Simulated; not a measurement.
# SiHF (triplet): PBE, revPBE, r2SCAN, B97M-V, PBE0, B3LYP over vertical spin and charge gaps and displaced geometries, cc-pVDZ

How well do these functionals follow the top wave-function level for SiHF (triplet) over vertical spin and charge gaps and displaced geometries?

The runs use an electronic-structure code, Gaussian basis; cc-pVDZ, all electrons in the functionals.

The runs, in order: PBE, revPBE, r2SCAN, B97M-V, PBE0, B3LYP, at charge 0, triplet; charge 0, singlet; charge 0, quintet; charge 1, doublet; charge 1, quartet; displaced geometry v1; displaced geometry v2 (not every functional at every point).

37 further runs of the same task are left out: 14 for a known fault of the program, 12 that didn't finish, 11 set aside as unsound or not needed.

### 1 What is computed

The geometry is a PBE0/def2-TZVP stationary point (not a proven minimum).

3 atoms, charge 0, spin multiplicity 3.

Atoms are counted from 1 here; the program's logs count them from 0.

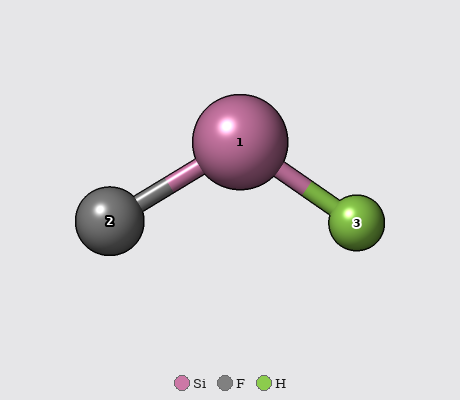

The geometry (silicon pink, fluorine grey, hydrogen green); atoms are numbered from 1 in the order of the file.

No dispersion term is added; B97M-V holds VV10 nonlocal correlation. B3LYP takes the VWN-RPA correlation.

The geometry shown and the zero of energy belong to the point charge 0, triplet. The yardstick, UCCSDT(Q), and other wave-function levels (R restricted, U unrestricted, valence and pair active spaces) come from earlier runs.

### 2 PBE, charge 0, triplet

The input, in.yaml:

```yaml
crystal:
  periodic: [false, false, false]
  atoms:
    - {symbol: Si, position_ang: [0.000000, -0.099697, 0.614355]}
    - {symbol: F, position_ang: [0.000000, 0.084478, -0.981128]}
    - {symbol: H, position_ang: [0.000000, 1.185681, 1.374490]}
basis:
  gaussian: {orbitals: cc-pVDZ}
magnetization: {spin_polarized: true, initial_magnetization: 2}
hamiltonian: {xc: {name: PBE}}
output: {orbitals: {seedname: orbitals}}
```

On the command line:

```sh
$ dft run in.yaml --threads 1 --pin off --events-out ev --progress --plain --max-ram 2393MiB
```

The log of the run:

```text
Functional definition: PBE
  name "PBE"
  cite "Perdew, Burke & Ernzerhof, Phys. Rev. Lett. 77, 3865 (1996) doi:10.1103/PhysRevLett.77.3865"
  parent pbe
  parameter kappa = 0.804
  parameter beta = 0.06672455060314922
  exchange = pbe_x(kappa = kappa, mu = beta*pi^2/3)
  correlation = pbe_c(beta = beta)
432 factors; their error is unknown
mean field evaluation 1: about -10600.7376 eV, gradient 2.0e1 eV
mean field evaluation 2: about -10592.9832 eV, gradient 5.2e1 eV
mean field evaluation 4: about -10602.0553 eV, gradient 1.3e0 eV
mean field evaluation 8: about -10602.0587 eV, gradient 1.5e-2 eV
mean field -10602.05873362 eV, -389.6184721270 hartree, gradient 2.1e-5 eV, S^2 2.001614; 0 other end points of the search recorded, 0 dependent functions left out
reference -10602.05876124 eV, -389.6184731419 hartree; 13, 11 occupied and 24, 26 virtual orbitals, 432 factors
Total energy: -10602.05876124 eV, -389.6184731419 hartree
```

It took 0.54 s on 1 thread of Arm Neoverse V2, shared host.

From the report: ⟨S²⟩ of the determinant 2.002 (pure triplet: 2.00).

### 3 PBE, charge 0, singlet

in.yaml: that of step 2 with these lines changed.

```diff
@@ -8,3 +8,3 @@
   gaussian: {orbitals: cc-pVDZ}
-magnetization: {spin_polarized: true, initial_magnetization: 2}
+magnetization: {spin_polarized: true, initial_magnetization: 0}
 hamiltonian: {xc: {name: PBE}}
```

Same command.

The log of the run (excerpt; [...] marks lines left out):

```text
Functional definition: PBE
  name "PBE"
  cite "Perdew, Burke & Ernzerhof, Phys. Rev. Lett. 77, 3865 (1996) doi:10.1103/PhysRevLett.77.3865"
  parent pbe
[...]
432 factors; their error is unknown
[...]
mean field -10603.29140807 eV, -389.6637720777 hartree, gradient 1.6e-5 eV, S^2 0.000000; 1 other end points of the search recorded, 0 dependent functions left out
reference -10603.29143276 eV, -389.6637729847 hartree; 12, 12 occupied and 25, 25 virtual orbitals, 432 factors
Total energy: -10603.29143276 eV, -389.6637729847 hartree
```

Run time: 0.9 s. Hardware: 1 thread of Arm Neoverse V2, shared host.

From the report: ⟨S²⟩ of the determinant 0.000 (pure singlet: 0.00).

From charge 0, triplet: -118.9 kJ/mol.

### 4 PBE, charge 0, quintet

in.yaml: that of step 3 with these lines changed.

```diff
@@ -8,3 +8,3 @@
   gaussian: {orbitals: cc-pVDZ}
-magnetization: {spin_polarized: true, initial_magnetization: 0}
+magnetization: {spin_polarized: true, initial_magnetization: 4}
 hamiltonian: {xc: {name: PBE}}
```

The command is unchanged.

The log of the run (excerpt; [...] marks lines left out):

```text
Functional definition: PBE
  name "PBE"
  cite "Perdew, Burke & Ernzerhof, Phys. Rev. Lett. 77, 3865 (1996) doi:10.1103/PhysRevLett.77.3865"
  parent pbe
[...]
432 factors; their error is unknown
[...]
mean field -10593.32502498 eV, -389.2975142543 hartree, gradient 3.1e-5 eV, S^2 6.001223; 7 other end points of the search recorded, 0 dependent functions left out
reference -10593.32505431 eV, -389.2975153324 hartree; 14, 10 occupied and 23, 27 virtual orbitals, 432 factors
Total energy: -10593.32505431 eV, -389.2975153324 hartree
```

Wall time 2.6 s (1 thread of Arm Neoverse V2, shared host).

From the report: ⟨S²⟩ of the determinant 6.001 (pure quintet: 6.00).

From charge 0, triplet: +842.7 kJ/mol.

### 5 PBE, charge 1, doublet

in.yaml: that of step 4 with these lines changed.

```diff
@@ -8,3 +8,4 @@
   gaussian: {orbitals: cc-pVDZ}
-magnetization: {spin_polarized: true, initial_magnetization: 4}
+total_charge: 1
+magnetization: {spin_polarized: true, initial_magnetization: 1}
 hamiltonian: {xc: {name: PBE}}
```

Same command.

The log of the run (excerpt; [...] marks lines left out):

```text
Functional definition: PBE
  name "PBE"
  cite "Perdew, Burke & Ernzerhof, Phys. Rev. Lett. 77, 3865 (1996) doi:10.1103/PhysRevLett.77.3865"
  parent pbe
[...]
432 factors; their error is unknown
[...]
mean field -10594.30912078 eV, -389.3336791081 hartree, gradient 3.3e-5 eV, S^2 0.753393; 0 other end points of the search recorded, 0 dependent functions left out
reference -10594.30914525 eV, -389.3336800074 hartree; 12, 11 occupied and 25, 26 virtual orbitals, 432 factors
Total energy: -10594.30914525 eV, -389.3336800074 hartree
```

Wall time 0.57 s (1 thread of Arm Neoverse V2, shared host).

From the report: ⟨S²⟩ of the determinant 0.753 (pure doublet: 0.75).

From charge 0, triplet: +747.7 kJ/mol.

### 6 PBE, charge 1, quartet

in.yaml: that of step 5 with these lines changed.

```diff
@@ -9,3 +9,3 @@
 total_charge: 1
-magnetization: {spin_polarized: true, initial_magnetization: 1}
+magnetization: {spin_polarized: true, initial_magnetization: 3}
 hamiltonian: {xc: {name: PBE}}
```

Same command.

The log of the run (excerpt; [...] marks lines left out):

```text
Functional definition: PBE
  name "PBE"
  cite "Perdew, Burke & Ernzerhof, Phys. Rev. Lett. 77, 3865 (1996) doi:10.1103/PhysRevLett.77.3865"
  parent pbe
[...]
432 factors; their error is unknown
[...]
mean field -10588.07218635 eV, -389.1044759952 hartree, gradient 9.7e-7 eV, S^2 3.753166; 5 other end points of the search recorded, 0 dependent functions left out
reference -10588.07221446 eV, -389.1044770282 hartree; 13, 10 occupied and 24, 27 virtual orbitals, 432 factors
Total energy: -10588.07221446 eV, -389.1044770282 hartree
```

Run time: 1.8 s. Hardware: 1 thread of Arm Neoverse V2, shared host.

From the report: ⟨S²⟩ of the determinant 3.753 (pure quartet: 3.75).

From charge 0, triplet: +1349.5 kJ/mol.

### 7 PBE, displaced geometry v1

The input, in.yaml:

```yaml
crystal:
  periodic: [false, false, false]
  atoms:
    - {symbol: Si, position_ang: [-0.000659, -0.094225, 0.619888]}
    - {symbol: F, position_ang: [-0.001492, 0.073808, -0.986748]}
    - {symbol: H, position_ang: [0.046472, 1.234321, 1.326256]}
basis:
  gaussian: {orbitals: cc-pVDZ}
magnetization: {spin_polarized: true, initial_magnetization: 2}
hamiltonian: {xc: {name: PBE}}
output: {orbitals: {seedname: orbitals}}
```

The command is unchanged.

The log of the run (excerpt; [...] marks lines left out):

```text
Functional definition: PBE
  name "PBE"
  cite "Perdew, Burke & Ernzerhof, Phys. Rev. Lett. 77, 3865 (1996) doi:10.1103/PhysRevLett.77.3865"
  parent pbe
[...]
432 factors; their error is unknown
[...]
mean field -10602.08030802 eV, -389.6192649718 hartree, gradient 2.3e-5 eV, S^2 2.001668; 0 other end points of the search recorded, 0 dependent functions left out
reference -10602.08033576 eV, -389.6192659910 hartree; 13, 11 occupied and 24, 26 virtual orbitals, 432 factors
Total energy: -10602.08033576 eV, -389.6192659910 hartree
```

Run time: 0.57 s. Hardware: 1 thread of Arm Neoverse V2, shared host.

From the report: ⟨S²⟩ of the determinant 2.002 (pure triplet: 2.00).

From charge 0, triplet: -2.1 kJ/mol.

### 8 PBE, displaced geometry v2

The input, in.yaml:

```yaml
crystal:
  periodic: [false, false, false]
  atoms:
    - {symbol: Si, position_ang: [0.066982, -0.102501, 0.609703]}
    - {symbol: F, position_ang: [-0.097892, 0.090048, -0.974186]}
    - {symbol: H, position_ang: [-0.021271, 1.158827, 1.373252]}
basis:
  gaussian: {orbitals: cc-pVDZ}
magnetization: {spin_polarized: true, initial_magnetization: 2}
hamiltonian: {xc: {name: PBE}}
output: {orbitals: {seedname: orbitals}}
```

Launched as before.

The log of the run (excerpt; [...] marks lines left out):

```text
Functional definition: PBE
  name "PBE"
  cite "Perdew, Burke & Ernzerhof, Phys. Rev. Lett. 77, 3865 (1996) doi:10.1103/PhysRevLett.77.3865"
  parent pbe
[...]
432 factors; their error is unknown
[...]
mean field -10602.04401902 eV, -389.6179313754 hartree, gradient 2.0e-5 eV, S^2 2.001572; 0 other end points of the search recorded, 0 dependent functions left out
reference -10602.04404676 eV, -389.6179323950 hartree; 13, 11 occupied and 24, 26 virtual orbitals, 432 factors
Total energy: -10602.04404676 eV, -389.6179323950 hartree
```

It took 0.54 s on 1 thread of Arm Neoverse V2, shared host.

From the report: ⟨S²⟩ of the determinant 2.002 (pure triplet: 2.00).

From charge 0, triplet: +1.4 kJ/mol.

### 9 revPBE, charge 0, triplet

The input, in.yaml:

```yaml
crystal:
  periodic: [false, false, false]
  atoms:
    - {symbol: Si, position_ang: [0.000000, -0.099697, 0.614355]}
    - {symbol: F, position_ang: [0.000000, 0.084478, -0.981128]}
    - {symbol: H, position_ang: [0.000000, 1.185681, 1.374490]}
basis:
  gaussian: {orbitals: cc-pVDZ}
magnetization: {spin_polarized: true, initial_magnetization: 2}
hamiltonian: {xc: {name: revPBE}}
```

Launched as before.

The log of the run (excerpt; [...] marks lines left out):

```text
Functional definition: revPBE
  name "revPBE"
  cite "Zhang & Yang, Phys. Rev. Lett. 80, 890 (1998) doi:10.1103/PhysRevLett.80.890"
  cite "Perdew, Burke & Ernzerhof, Phys. Rev. Lett. 77, 3865 (1996) doi:10.1103/PhysRevLett.77.3865"
[...]
432 factors; their error is unknown
[...]
mean field -10606.22845181 eV, -389.7717064442 hartree, gradient 2.2e-5 eV, S^2 2.001846; 0 other end points of the search recorded, 0 dependent functions left out
reference -10606.22848614 eV, -389.7717077056 hartree; 13, 11 occupied and 24, 26 virtual orbitals, 432 factors
Total energy: -10606.22848614 eV, -389.7717077056 hartree
```

It took 0.54 s on 1 thread of Arm Neoverse V2, shared host.

From the report: ⟨S²⟩ of the determinant 2.002 (pure triplet: 2.00).

### 10 revPBE, charge 1, doublet

in.yaml: that of step 9 with these lines changed.

```diff
@@ -8,3 +8,4 @@
   gaussian: {orbitals: cc-pVDZ}
-magnetization: {spin_polarized: true, initial_magnetization: 2}
+total_charge: 1
+magnetization: {spin_polarized: true, initial_magnetization: 1}
 hamiltonian: {xc: {name: revPBE}}
```

Launched as before.

The log of the run (excerpt; [...] marks lines left out):

```text
Functional definition: revPBE
  name "revPBE"
  cite "Zhang & Yang, Phys. Rev. Lett. 80, 890 (1998) doi:10.1103/PhysRevLett.80.890"
  cite "Perdew, Burke & Ernzerhof, Phys. Rev. Lett. 77, 3865 (1996) doi:10.1103/PhysRevLett.77.3865"
[...]
432 factors; their error is unknown
[...]
mean field -10598.49836243 eV, -389.4876308990 hartree, gradient 3.3e-5 eV, S^2 0.753634; 0 other end points of the search recorded, 0 dependent functions left out
reference -10598.49839289 eV, -389.4876320184 hartree; 12, 11 occupied and 25, 26 virtual orbitals, 432 factors
Total energy: -10598.49839289 eV, -389.4876320184 hartree
```

It took 0.54 s on 1 thread of Arm Neoverse V2, shared host.

From the report: ⟨S²⟩ of the determinant 0.754 (pure doublet: 0.75).

From charge 0, triplet: +745.8 kJ/mol.

### 11 revPBE, displaced geometry v2

The input, in.yaml:

```yaml
crystal:
  periodic: [false, false, false]
  atoms:
    - {symbol: Si, position_ang: [0.066982, -0.102501, 0.609703]}
    - {symbol: F, position_ang: [-0.097892, 0.090048, -0.974186]}
    - {symbol: H, position_ang: [-0.021271, 1.158827, 1.373252]}
basis:
  gaussian: {orbitals: cc-pVDZ}
magnetization: {spin_polarized: true, initial_magnetization: 2}
hamiltonian: {xc: {name: revPBE}}
```

Launched as before.

The log of the run (excerpt; [...] marks lines left out):

```text
Functional definition: revPBE
  name "revPBE"
  cite "Zhang & Yang, Phys. Rev. Lett. 80, 890 (1998) doi:10.1103/PhysRevLett.80.890"
  cite "Perdew, Burke & Ernzerhof, Phys. Rev. Lett. 77, 3865 (1996) doi:10.1103/PhysRevLett.77.3865"
[...]
432 factors; their error is unknown
[...]
mean field -10606.21322867 eV, -389.7711470043 hartree, gradient 2.1e-5 eV, S^2 2.001808; 0 other end points of the search recorded, 0 dependent functions left out
reference -10606.21326316 eV, -389.7711482716 hartree; 13, 11 occupied and 24, 26 virtual orbitals, 432 factors
Total energy: -10606.21326316 eV, -389.7711482716 hartree
```

Run time: 0.54 s. Hardware: 1 thread of Arm Neoverse V2, shared host.

From the report: ⟨S²⟩ of the determinant 2.002 (pure triplet: 2.00).

From charge 0, triplet: +1.5 kJ/mol.

### 12 r2SCAN, charge 0, triplet

The input, in.yaml:

```yaml
crystal:
  periodic: [false, false, false]
  atoms:
    - {symbol: Si, position_ang: [0.000000, -0.099697, 0.614355]}
    - {symbol: F, position_ang: [0.000000, 0.084478, -0.981128]}
    - {symbol: H, position_ang: [0.000000, 1.185681, 1.374490]}
basis:
  gaussian: {orbitals: cc-pVDZ}
magnetization: {spin_polarized: true, initial_magnetization: 2}
hamiltonian: {xc: {name: r2SCAN}}
```

Same command.

The log of the run (excerpt; [...] marks lines left out):

```text
Functional definition: r2SCAN
  name "r2SCAN"
  cite "Furness, Kaplan, Ning, Perdew & Sun, J. Phys. Chem. Lett. 11, 8208 (2020) doi:10.1021/acs.jpclett.0c02405"
  cite "Furness, Kaplan, Ning, Perdew & Sun, J. Phys. Chem. Lett. 11, 9248 (2020) doi:10.1021/acs.jpclett.0c03077"
  parent r2scan
[...]
432 factors; their error is unknown
[...]
mean field -10606.98711568 eV, -389.7995868271 hartree, gradient 3.7e-5 eV, S^2 2.003237; 0 other end points of the search recorded, 0 dependent functions left out
reference -10606.98712436 eV, -389.7995871462 hartree; 13, 11 occupied and 24, 26 virtual orbitals, 432 factors
Total energy: -10606.98712436 eV, -389.7995871462 hartree
```

It took 1.4 s on 1 thread of Arm Neoverse V2, shared host.

From the report: ⟨S²⟩ of the determinant 2.003 (pure triplet: 2.00).

### 13 r2SCAN, charge 0, singlet

in.yaml: that of step 12 with these lines changed.

```diff
@@ -8,3 +8,3 @@
   gaussian: {orbitals: cc-pVDZ}
-magnetization: {spin_polarized: true, initial_magnetization: 2}
+magnetization: {spin_polarized: true, initial_magnetization: 0}
 hamiltonian: {xc: {name: r2SCAN}}
```

Launched as before.

The log of the run (excerpt; [...] marks lines left out):

```text
Functional definition: r2SCAN
  name "r2SCAN"
  cite "Furness, Kaplan, Ning, Perdew & Sun, J. Phys. Chem. Lett. 11, 8208 (2020) doi:10.1021/acs.jpclett.0c02405"
  cite "Furness, Kaplan, Ning, Perdew & Sun, J. Phys. Chem. Lett. 11, 9248 (2020) doi:10.1021/acs.jpclett.0c03077"
  parent r2scan
[...]
432 factors; their error is unknown
[...]
mean field -10607.99476589 eV, -389.8366172892 hartree, gradient 1.2e-5 eV, S^2 0.118332; 4 other end points of the search recorded, 0 dependent functions left out
reference -10607.99477400 eV, -389.8366175872 hartree; 12, 12 occupied and 25, 25 virtual orbitals, 432 factors
Total energy: -10607.99477400 eV, -389.8366175872 hartree
```

Run time: 3.9 s. Hardware: 1 thread of Arm Neoverse V2, shared host.

From the report: ⟨S²⟩ of the determinant 0.118 (pure singlet: 0.00).

From charge 0, triplet: -97.2 kJ/mol.

### 14 r2SCAN, charge 0, quintet

in.yaml: that of step 13 with these lines changed.

```diff
@@ -8,3 +8,4 @@
   gaussian: {orbitals: cc-pVDZ}
-magnetization: {spin_polarized: true, initial_magnetization: 0}
+magnetization: {spin_polarized: true, initial_magnetization: 4}
 hamiltonian: {xc: {name: r2SCAN}}
+output: {forces: true}
```

The command is unchanged.

The log of the run:

```text
Functional definition: r2SCAN
  name "r2SCAN"
  cite "Furness, Kaplan, Ning, Perdew & Sun, J. Phys. Chem. Lett. 11, 8208 (2020) doi:10.1021/acs.jpclett.0c02405"
  cite "Furness, Kaplan, Ning, Perdew & Sun, J. Phys. Chem. Lett. 11, 9248 (2020) doi:10.1021/acs.jpclett.0c03077"
  parent r2scan
  parameter k0 = 0.174
  parameter k1 = 0.065
  parameter a1 = 4.9479
  exchange = r2scan_x(k0 = k0, k1 = k1, a1 = a1)
  correlation = r2scan_c
432 factors; their error is unknown
mean field evaluation 1: about -10596.3066 eV, gradient 1.2e1 eV
mean field evaluation 2: about -10590.6101 eV, gradient 4.0e1 eV
mean field evaluation 4: about -10597.8033 eV, gradient 8.9e0 eV
mean field evaluation 8: about -10598.1590 eV, gradient 1.6e-1 eV
mean field evaluation 16: about -10598.1462 eV, gradient 1.5e-4 eV
mean field evaluation 32: about -10597.9848 eV, gradient 5.6e0 eV
mean field -10598.14618966 eV, -389.4746887886 hartree, gradient 1.5e-5 eV, S^2 6.003109; 6 other end points of the search recorded, 0 dependent functions left out
the calculation of the forces begins
reference -10598.14619941 eV, -389.4746891470 hartree; 14, 10 occupied and 23, 27 virtual orbitals, 432 factors
Total energy: -10598.14619941 eV, -389.4746891470 hartree
Atom 0 at     0.000000    -0.099697     0.614355 Å, force    -0.000000    -3.124820     4.575820 eV/Å
Atom 1 at     0.000000     0.084478    -0.981128 Å, force     0.000000     0.534322    -6.355127 eV/Å
Atom 2 at     0.000000     1.185681     1.374490 Å, force     0.000000     2.590499     1.779307 eV/Å
Dipole moment:    -0.000000     0.149597     0.230030 e Å
```

Wall time 5.5 s (1 thread of Arm Neoverse V2, shared host).

From the report: ⟨S²⟩ of the determinant 6.003 (pure quintet: 6.00).

From charge 0, triplet: +853.0 kJ/mol.

### 15 r2SCAN, charge 1, doublet

in.yaml: that of step 14 with these lines changed.

```diff
@@ -8,3 +8,4 @@
   gaussian: {orbitals: cc-pVDZ}
-magnetization: {spin_polarized: true, initial_magnetization: 4}
+total_charge: 1
+magnetization: {spin_polarized: true, initial_magnetization: 1}
 hamiltonian: {xc: {name: r2SCAN}}
```

Launched as before.

The log of the run:

```text
Functional definition: r2SCAN
  name "r2SCAN"
  cite "Furness, Kaplan, Ning, Perdew & Sun, J. Phys. Chem. Lett. 11, 8208 (2020) doi:10.1021/acs.jpclett.0c02405"
  cite "Furness, Kaplan, Ning, Perdew & Sun, J. Phys. Chem. Lett. 11, 9248 (2020) doi:10.1021/acs.jpclett.0c03077"
  parent r2scan
  parameter k0 = 0.174
  parameter k1 = 0.065
  parameter a1 = 4.9479
  exchange = r2scan_x(k0 = k0, k1 = k1, a1 = a1)
  correlation = r2scan_c
432 factors; their error is unknown
mean field evaluation 1: about -10585.9473 eV, gradient 6.2e1 eV
mean field evaluation 2: about -10391.4174 eV, gradient 1.8e2 eV
mean field evaluation 4: about -10598.9373 eV, gradient 4.0e0 eV
mean field evaluation 8: about -10599.0295 eV, gradient 7.5e-2 eV
mean field evaluation 16: about -10599.0296 eV, gradient 2.5e-5 eV
mean field -10599.02955072 eV, -389.5071517086 hartree, gradient 2.5e-5 eV, S^2 0.756698; 0 other end points of the search recorded, 0 dependent functions left out
the calculation of the forces begins
reference -10599.02955923 eV, -389.5071520214 hartree; 12, 11 occupied and 25, 26 virtual orbitals, 432 factors
Total energy: -10599.02955923 eV, -389.5071520214 hartree
Atom 0 at     0.000000    -0.099697     0.614355 Å, force     0.000000    -0.484319    -0.507424 eV/Å
Atom 1 at     0.000000     0.084478    -0.981128 Å, force    -0.000000     0.001222     0.260591 eV/Å
Atom 2 at     0.000000     1.185681     1.374490 Å, force    -0.000000     0.483097     0.246833 eV/Å
Dipole moment:    -0.000000    -0.036833     0.827424 e Å
```

Wall time 1.5 s (1 thread of Arm Neoverse V2, shared host).

From the report: ⟨S²⟩ of the determinant 0.757 (pure doublet: 0.75).

From charge 0, triplet: +767.8 kJ/mol.

### 16 r2SCAN, charge 1, quartet

in.yaml: that of step 15 with these lines changed.

```diff
@@ -9,3 +9,3 @@
 total_charge: 1
-magnetization: {spin_polarized: true, initial_magnetization: 1}
+magnetization: {spin_polarized: true, initial_magnetization: 3}
 hamiltonian: {xc: {name: r2SCAN}}
```

Launched as before.

The log of the run:

```text
Functional definition: r2SCAN
  name "r2SCAN"
  cite "Furness, Kaplan, Ning, Perdew & Sun, J. Phys. Chem. Lett. 11, 8208 (2020) doi:10.1021/acs.jpclett.0c02405"
  cite "Furness, Kaplan, Ning, Perdew & Sun, J. Phys. Chem. Lett. 11, 9248 (2020) doi:10.1021/acs.jpclett.0c03077"
  parent r2scan
  parameter k0 = 0.174
  parameter k1 = 0.065
  parameter a1 = 4.9479
  exchange = r2scan_x(k0 = k0, k1 = k1, a1 = a1)
  correlation = r2scan_c
432 factors; their error is unknown
mean field evaluation 1: about -10578.7467 eV, gradient 6.2e1 eV
mean field evaluation 2: about -10374.0969 eV, gradient 1.8e2 eV
mean field evaluation 4: about -10588.9175 eV, gradient 2.7e1 eV
mean field evaluation 8: about -10592.9290 eV, gradient 1.6e-1 eV
mean field evaluation 16: about -10592.9163 eV, gradient 1.3e-3 eV
mean field evaluation 32: about -10592.8460 eV, gradient 3.5e0 eV
mean field -10592.91625782 eV, -389.2824923382 hartree, gradient 3.1e-5 eV, S^2 3.757594; 6 other end points of the search recorded, 0 dependent functions left out
the calculation of the forces begins
reference -10592.91626715 eV, -389.2824926811 hartree; 13, 10 occupied and 24, 27 virtual orbitals, 432 factors
Total energy: -10592.91626715 eV, -389.2824926811 hartree
Atom 0 at     0.000000    -0.099697     0.614355 Å, force     0.000000    -4.778743     1.552528 eV/Å
Atom 1 at     0.000000     0.084478    -0.981128 Å, force     0.000000     1.202467    -2.538608 eV/Å
Atom 2 at     0.000000     1.185681     1.374490 Å, force    -0.000000     3.576277     0.986080 eV/Å
Dipole moment:    -0.000000     0.194933     0.747087 e Å
```

Wall time 5.5 s (1 thread of Arm Neoverse V2, shared host).

From the report: ⟨S²⟩ of the determinant 3.758 (pure quartet: 3.75).

From charge 0, triplet: +1357.6 kJ/mol.

(Part 1 of 3 ends here.)
